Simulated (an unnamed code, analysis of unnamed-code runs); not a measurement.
# Does N_O go to the (110) surface of La2O3?

How does the energy of N_O change with depth under the (110) face of La2O3? Model: a cell of 120 host atoms with 1 O taken out and 1 N put in, a symmetric slab with vacuum.

Calculated with the unnamed code; plane-wave PAW DFT, PBEsol; a slab with vacuum, neutral defects.

### Step 1. Set-up

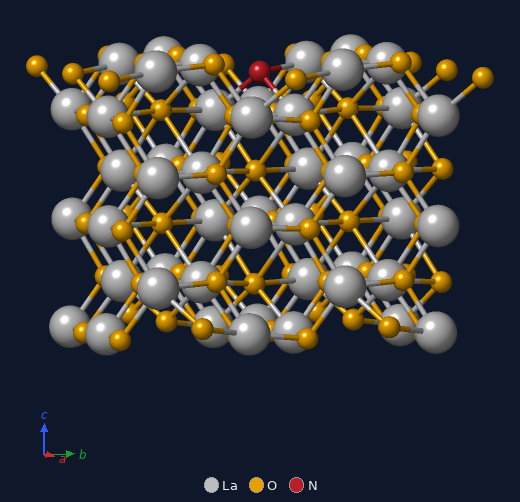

The starting structure, seen from the side, with the c axis up (lanthanum light grey, oxygen orange, nitrogen red). Bonds to atoms that aren't drawn are left out. Some periodic images of atoms are drawn too.

The cell holds 120 atoms: 48 La, 71 O and 1 N. Its edges and angles: a = 12.224 Å, b = 13.617 Å, c = 23.000 Å, α = 90.0°, β = 90.0°, γ = 90.0°. It derives from La2O3 (space group P-3m1), repeated 2×2×1. Vacuum lies along c. Nearest the centre at fractional (0.488, 0.515, 0.692): N120 at 0.00 Å, La10 at 2.35 Å, La102 at 2.37 Å, La39 at 2.45 Å, O58 at 2.79 Å, O86 at 3.07 Å, La71 at 3.15 Å, O115 at 3.21 Å.

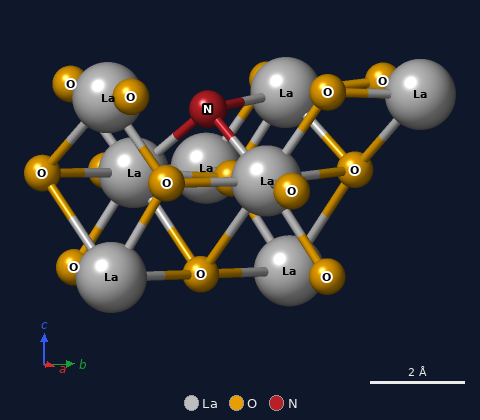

The atoms within 5 Å of the centre.

The cell's shortest repeat is 12.2 Å.

### Step 2. The clean slab

The slab is cut stoichiometric, symmetric and without a dipole, at the in-plane lattice of the database's bulk structure, and all its atoms relax. Miller indices refer to pymatgen's conventional standard cell, whose axes can be ordered otherwise than in the space-group symbol.

slab/input.yaml

```yaml
crystal:
  lattice:
    - [6.111954, 0.0, 0.0]
    - [0.0, 6.808307, 0.0]
    - [0.0, 0.0, 23.0]
  atoms:
    - { symbol: La, position: [0.7537643, 0.3333333, 0.3718225] }
    - { symbol: La, position: [0.7537643, 0.8333333, 0.2863708] }
    - { symbol: La, position: [0.2462357, 0.6666667, 0.3718225] }
    - { symbol: La, position: [0.2462357, 0.1666667, 0.2863708] }
    - { symbol: La, position: [0.7537643, 0.3333333, 0.5427258] }
    - { symbol: La, position: [0.7537643, 0.8333333, 0.4572742] }
    - { symbol: La, position: [0.2462357, 0.6666667, 0.5427258] }
    - { symbol: La, position: [0.2462357, 0.1666667, 0.4572742] }
    - { symbol: La, position: [0.7537643, 0.3333333, 0.7136292] }
    - { symbol: La, position: [0.7537643, 0.8333333, 0.6281775] }
    - { symbol: La, position: [0.2462357, 0.6666667, 0.7136292] }
    - { symbol: La, position: [0.2462357, 0.1666667, 0.6281775] }
    - { symbol: O, position: [0.3541094, 0.3333333, 0.3718225] }
    - { symbol: O, position: [0.3541094, 0.8333333, 0.2863708] }
    - { symbol: O, position: [0.6458907, 0.6666667, 0.3718225] }
    - { symbol: O, position: [0.6458907, 0.1666667, 0.2863708] }
    - { symbol: O, position: [0.0, 0.5, 0.2863708] }
    - { symbol: O, position: [0.0, 0.0, 0.3718225] }
    - { symbol: O, position: [0.3541094, 0.3333333, 0.5427258] }
    - { symbol: O, position: [0.3541094, 0.8333333, 0.4572742] }
    - { symbol: O, position: [0.6458907, 0.6666667, 0.5427258] }
    - { symbol: O, position: [0.6458907, 0.1666667, 0.4572742] }
    - { symbol: O, position: [0.0, 0.5, 0.4572742] }
    - { symbol: O, position: [0.0, 0.0, 0.5427258] }
    - { symbol: O, position: [0.3541094, 0.3333333, 0.7136292] }
    - { symbol: O, position: [0.3541094, 0.8333333, 0.6281775] }
    - { symbol: O, position: [0.6458907, 0.6666667, 0.7136292] }
    - { symbol: O, position: [0.6458907, 0.1666667, 0.6281775] }
    - { symbol: O, position: [0.0, 0.5, 0.6281775] }
    - { symbol: O, position: [0.0, 0.0, 0.7136292] }
basis:
  ecutwfc: 420
  xc_grid: 2
hamiltonian:
  xc: pbesol
  pseudopotentials: { kind: paw, paw: { folder: soft_1 }, xc_functional: pbe }
kpoints:
  mp_grid: { grid: [4, 4, 1] }
scf:
  occupations: { method: fermi_dirac, width: 0.01 }
  max_iter: 100
relax:
  f_tol: 0.01
  max_steps: 100
  random_displacement: { amplitude: 0.03, seed: 7698 }
output:
  forces: true
  eigenvalues: true
```

Command:

```console
> dft run input.yaml --threads 32 --pin off --max-ram 84787MiB --backend cuda --events-out ev --progress --plain --runs-dir out --max-vram 78GiB
```

Numbers of over 12 decimals in the logs are rounded to 6 here.

Log:

```text
[... repeated set-up lines and file paths are left out, and long positions are rounded to six places ...]
The last accepted step is kept in <dir> (removed where the run ends without a failure and the disk answers)
Engine: dft, aarch64-unknown-linux-gnu
Pseudopotentials: kind: paw
Pseudopotential: La, paw, valence charge 11, recommended cutoff 420 eV (normal), soft_1/La.paw
Pseudopotential: O, paw, valence charge 6, recommended cutoff 420 eV (normal), soft_1/O.paw
Functional definition: PBEsol
  exchange = pbesol_x
  correlation = pbesol_c
[...]
Crystal: 30 atoms, lattice volume = 957.077 Å³
Basis set: ecut = 420 eV, 18747 PW (Γ), exchange–correlation on 90×96×320 points (8 copies of the dense FFT grid, shifted against one another)
Bands: 150, of which v1, the nominal top of the filled ones, is band 120 counted from 1 (119 counted from 0)
Symmetry: 1 space group operations
k-points: 10 of 16 (time reversal used)
Non-local potential: La, projectors of the file, l = 0: 3, l = 1: 2, l = 2: 2, l = 3: 3
Non-local potential: O, projectors of the file, l = 0: 2, l = 1: 2, l = 2: 1
PAW form: soft (Blöchl's): semilocal exchange-correlation on the pseudo side does not see the compensation charge
PAW frozen core: La, regenerated for the run's functional, and the local potential with it (the file was generated under x = pbe(κ = 0.804, μ = 0.219515), c = pbe(β = 0.066725))
PAW frozen core: O, regenerated for the run's functional, and the local potential with it (the file was generated under x = pbe(κ = 0.804, μ = 0.219515), c = pbe(β = 0.066725))
PAW one-centre angular grid: La, 590 points (default); XC on 64 Gauss nodes
PAW one-centre angular grid: O, 110 points (default); XC on 64 Gauss nodes
Initial density: superposition of atomic densities (neutral atoms: chi_scale 0, normalization atom)
Initial wavefunctions: pseudopotential atomic-orbital guess
[...]
Functional: x = pbesol(κ = 0.804, μ = 0.123457), c = pbesol(β = 0.046)
SCF iter   1: F=—  HF=-84123.737404 eV  |F-HF|=—  |Δ(HF+E_count)|=         —  Δρ=1.09e-1  dr2=1.54e2  ethr=3.10e-3  ⟨swp⟩=7.5  Hψ=6566  notcnv=0  defer=152
preconditioner: auto → Resta (q_TF=auto, 2.167 Å⁻¹)  ε∞=2.5  [insulator: Δε(μ)=4.822 eV  Ē_g=14.198 eV  σ=0.010 eV  W_gap=1.00  n_scr=162 (ndim 8)  ℏωp=17.6 eV  f_vac=0.397  D(μ)=0.00/eV (n_scr^D=0)  ε∞_Penn≈2.5  vacuum switching on, ρ_ref=1.5e-2 e/Å³]
SCF iter   2: F=—  HF=-84090.948735 eV  |F-HF|=—  |Δ(HF+E_count)|=    3.28e1  Δρ=7.93e-2  dr2=4.01e1  ethr=3.10e-3  ⟨swp⟩=13.9  Hψ=6115  notcnv=0  defer=274
[...]
SCF iter  13: F=-84082.723412 eV  HF=-84082.723412 eV  |F-HF|=4.25e-9  |Δ(HF+E_count)|=   1.11e-7  Δρ=6.64e-6  dr2=4.21e-7  ethr=1.04e-9  ⟨swp⟩=6.1  Hψ=5378  notcnv=0
SCF 1 converged in 13 iterations: F = -84082.723412 eV  dr2 = 4.21e-7
[...]
relax step   1: F+E_penalty+E_count = -84082.72341171 eV  Δ(F+E_penalty+E_count) = +0.000e0 eV  max|allowed force component| = 1.948e0 eV/Å  Δτ_max = 0.0000 Å  (13 SCF iters, dr2 threshold 2.50e-6 eV, accepted)
[...]
relax step   2: F+E_penalty+E_count = -84084.36976802 eV  Δ(F+E_penalty+E_count) = -1.646e0 eV  max|allowed force component| = 1.437e0 eV/Å  Δτ_max = 0.1947 Å  (7 SCF iters, dr2 threshold 1.00e-4 eV, accepted)
[...]
relax step   5: F+E_penalty+E_count = -84085.13721915 eV  Δ(F+E_penalty+E_count) = -2.363e-2 eV  max|allowed force component| = 6.924e-2 eV/Å  Δτ_max = 0.2000 Å  (8 SCF iters, dr2 threshold 8.33e-7 eV, accepted)
[...]
relax step   8: F+E_penalty+E_count = -84085.13984908 eV  Δ(F+E_penalty+E_count) = -1.573e-4 eV  max|allowed force component| = 4.990e-3 eV/Å  Δτ_max = 0.0053 Å  (6 SCF iters, accepted)
[...]
k-point 9: bands = ["-27.2571", "-27.2557", "-27.0321", "-27.0290", [... 49 left out ...] "-9.8201", "-9.3071", "-9.3029", "-9.2541"]
--- Relaxed structure (8 steps of the walk, 8 accepted, 0 SCFs on fresh bases) ---
  F+E_penalty+E_count = -84085.13984908 eV   max|allowed force component| = 4.990e-3 eV/Å
  atoms:
    - { symbol: La, position: [0.757845, 0.334391, 0.367987] }
    - { symbol: La, position: [0.748998, 0.823335, 0.295319] }
    - { symbol: La, position: [0.241083, 0.665935, 0.370963] }
    - { symbol: La, position: [0.270269, 0.152682, 0.291842] }
    - { symbol: La, position: [0.749717, 0.333275, 0.539100] }
    - { symbol: La, position: [0.749912, 0.833535, 0.460645] }
    - { symbol: La, position: [0.246278, 0.667709, 0.540696] }
    - { symbol: La, position: [0.246529, 0.168021, 0.458771] }
    - { symbol: La, position: [0.748205, 0.322327, 0.704244] }
    - { symbol: La, position: [0.757099, 0.833370, 0.631728] }
    - { symbol: La, position: [0.269452, 0.651658, 0.707788] }
    - { symbol: La, position: [0.240296, 0.164927, 0.628509] }
    - { symbol: O, position: [0.354727, 0.324302, 0.370733] }
    - { symbol: O, position: [0.368293, 0.837290, 0.287892] }
    - { symbol: O, position: [0.634166, 0.670988, 0.375851] }
    - { symbol: O, position: [0.638802, 0.155395, 0.286786] }
    - { symbol: O, position: [-0.023421, 0.529843, 0.307205] }
    - { symbol: O, position: [0.003977, -0.005071, 0.364427] }
    - { symbol: O, position: [0.351608, 0.338086, 0.540679] }
    - { symbol: O, position: [0.351831, 0.838375, 0.458952] }
[...]
- { symbol: O, position: [0.637854, 0.654486, 0.712945] }
    - { symbol: O, position: [0.633312, 0.169776, 0.623720] }
    - { symbol: O, position: [0.002226, 0.493676, 0.635113] }
    - { symbol: O, position: [-0.024185, 0.028964, 0.692399] }
```

It took 14 s on 1 × NVIDIA GB200 with 32 threads of Arm Neoverse V2, shared host; peak memory 1.2 GiB.

The steps of the relaxation:

| step | energy less that of the first step (eV) | largest force component (eV/Å) |
| --- | --- | --- |
| 1 | 0.0000 | 1.9480 |
| 2 | -1.6464 | 1.4366 |
| 3 | -2.2507 | 0.6962 |
| 4 | -2.3902 | 0.1155 |
| 5 | -2.4138 | 0.0692 |
| 6 | -2.4141 | 0.0670 |
| 7 | -2.4163 | 0.0100 |
| 8 | -2.4164 | 0.0050 |

The atoms that moved most (Å, from the sites as typed, ahead of the random displacement, the mean shift of all atoms taken out):

| atom | dx | dy | dz | length |
| --- | --- | --- | --- | --- |
| O17 | -0.137 | 0.208 | 0.484 | 0.544 |
| O30 | -0.142 | 0.202 | -0.484 | 0.543 |
| La9 | -0.028 | -0.070 | -0.211 | 0.224 |
| La2 | -0.023 | -0.064 | 0.210 | 0.221 |
| La4 | 0.153 | -0.091 | 0.130 | 0.220 |
| La11 | 0.148 | -0.098 | -0.130 | 0.220 |
| O18 | 0.030 | -0.030 | -0.166 | 0.171 |
| O29 | 0.019 | -0.039 | 0.164 | 0.170 |

The relaxed structure:

```xyz
30
Lattice="6.1120 0.0000 0.0000 0.0000 6.8083 0.0000 0.0000 0.0000 23.0000" Properties=species:S:1:pos:R:3
La    4.6319    2.2766    8.4637
La    4.5778    5.6055    6.7923
La    1.4735    4.5339    8.5322
La    1.6519    1.0395    6.7124
La    4.5822    2.2690   12.3993
La    4.5834    5.6750   10.5948
La    1.5052    4.5460   12.4360
La    1.5068    1.1439   10.5517
La    4.5730    2.1945   16.1976
La    4.6274    5.6738   14.5297
La    1.6469    4.4367   16.2791
La    1.4687    1.1229   14.4557
O     2.1681    2.2079    8.5269
O     2.2510    5.7005    6.6215
O     3.8760    4.5683    8.6446
O     3.9043    1.0580    6.5961
O    -0.1431    3.6073    7.0657
O     0.0243   -0.0345    8.3818
O     2.1490    2.3018   12.4356
O     2.1504    5.7079   10.5559
O     3.9490    4.5287   12.4909
O     3.9509    1.1263   10.4995
O     0.0095    3.4148   10.5769
O     0.0085    0.0092   12.4148
O     2.2448    2.2904   16.3666
O     2.1627    5.6042   14.4649
O     3.8985    4.4559   16.3977
O     3.8708    1.1559   14.3456
O     0.0136    3.3611   14.6076
O    -0.1478    0.1972   15.9252
```

With the common shift taken out, atoms move by up to 0.54 Å from the bulk-cut sites, and by up to 0.48 Å along the normal.

On a dense mesh the slab's energy differs by under 1 meV an atom, so the sampling is kept; the layers are compared at one sampling, where most of this error should cancel, which was not tested.

### Step 3. Does the supercell reconstruct?

The clean supercell is relaxed from displaced atoms, since a reconstruction that only the larger cell allows would otherwise be counted to the defect.

pristine.relax/input.yaml

```yaml
crystal:
  lattice:
    - [12.223908, 0.0, 0.0]
    - [0.0, 13.616614, 0.0]
    - [0.0, 0.0, 23.0]
  atoms:
    - { symbol: La, position: [0.37892252, 0.16719532, 0.36798736] }
    - { symbol: La, position: [0.37449897, 0.41166738, 0.29531861] }
    - { symbol: La, position: [0.12054146, 0.33296726, 0.37096319] }
    - { symbol: La, position: [0.13513474, 0.07634092, 0.29184205] }
[... 110 atom lines left out ...]
    - { symbol: O, position: [0.68364375, 0.66820367, 0.71159285] }
    - { symbol: O, position: [0.67692498, 0.91156989, 0.62890732] }
    - { symbol: O, position: [0.81892687, 0.82724314, 0.7129446] }
    - { symbol: O, position: [0.81665586, 0.58488784, 0.62371965] }
    - { symbol: O, position: [0.5011128, 0.74683813, 0.63511314] }
    - { symbol: O, position: [0.48790752, 0.51448189, 0.69239876] }
basis:
  ecutwfc: 420
  xc_grid: 2
hamiltonian:
  xc: pbesol
  pseudopotentials: { kind: paw, paw: { folder: soft_1 }, xc_functional: pbe }
kpoints:
  mp_grid: { grid: [2, 2, 1] }
scf:
  occupations: { method: fermi_dirac, width: 0.01 }
  max_iter: 80
output:
  forces: true
relax:
  f_tol: 0.015
  max_steps: 80
  random_displacement: { amplitude: 0.05, seed: 7707 }
```

Log:

```text
[...]
Crystal: 120 atoms, lattice volume = 3828.309 Å³
Basis set: ecut = 420 eV, 74873 PW (Γ), exchange–correlation on 180×192×320 points (8 copies of the dense FFT grid, shifted against one another)
Bands: 600, of which v1, the nominal top of the filled ones, is band 480 counted from 1 (479 counted from 0)
Symmetry: 1 space group operations
k-points: 4
[...]
SCF iter   1: F=—  HF=-336505.824333 eV  |F-HF|=—  |Δ(HF+E_count)|=         —  Δρ=1.10e-1  dr2=6.13e2  ethr=3.10e-3  ⟨swp⟩=7.5  Hψ=9911  notcnv=0  defer=301
[...]
SCF iter   2: F=—  HF=-336369.695871 eV  |F-HF|=—  |Δ(HF+E_count)|=    1.36e2  Δρ=7.49e-2  dr2=1.36e2  ethr=3.10e-3  ⟨swp⟩=12.2  Hψ=7816  notcnv=0  defer=440
[...]
SCF iter  12: F=-336339.014502 eV  HF=-336339.014500 eV  |F-HF|=1.76e-6  |Δ(HF+E_count)|=   6.89e-6  Δρ=7.31e-6  dr2=1.65e-6  ethr=5.86e-10  ⟨swp⟩=4.0  Hψ=7963  notcnv=0
[...]
- { symbol: La, position: [0.623492, 0.083695, 0.458627] }
    - { symbol: La, position: [0.874639, 0.161237, 0.704071] }
    - { symbol: La, position: [0.879022, 0.416693, 0.631550] }
[...]
- { symbol: O, position: [0.677361, 0.161662, 0.370458] }
    - { symbol: O, position: [0.683962, 0.418550, 0.287949] }
    - { symbol: O, position: [0.816952, 0.335025, 0.375799] }
    - { symbol: O, position: [0.819716, 0.076820, 0.286707] }
    - { symbol: O, position: [0.487928, 0.264982, 0.307053] }
    - { symbol: O, position: [0.502321, -0.003280, 0.364261] }
    - { symbol: O, position: [0.676034, 0.168870, 0.540505] }
    - { symbol: O, position: [0.675904, 0.418932, 0.458819] }
[...]
- { symbol: La, position: [0.874678, 0.661118, 0.704277] }
    - { symbol: La, position: [0.879027, 0.916702, 0.631632] }
    - { symbol: La, position: [0.635304, 0.825799, 0.707760] }
    - { symbol: La, position: [0.620642, 0.582520, 0.628626] }
[...]
- { symbol: O, position: [0.819557, 0.827187, 0.712838] }
    - { symbol: O, position: [0.817227, 0.584976, 0.623770] }
    - { symbol: O, position: [0.501866, 0.746935, 0.635262] }
    - { symbol: O, position: [0.488366, 0.514491, 0.692404] }
[key lines of the parts left out:]
SCF converged after 7 iterations
```

The job ended after 14 s (1 × NVIDIA GB200 with 32 threads; peak memory 1.9 GiB).

Atoms end at most 0.01 Å from the small cell's positions, so the small cell's structure is at least a local minimum.

(Part 1 of 3 ends here.)

[Logs are printed without paths, hosts, clocks, repeated set-up lines and the standing remarks that a program may print on its own settings, such as how far it seeks lower states.]

[Hosts, paths, dates, database ids (printed as entryN), source tags and the programs' standing remarks are cut or masked in the printed files.]

[Maps of the electrostatic potential energy from the unnamed code leave out the sawtooth potential of an applied field or a dipole correction, so their vacuum need not be flat.]
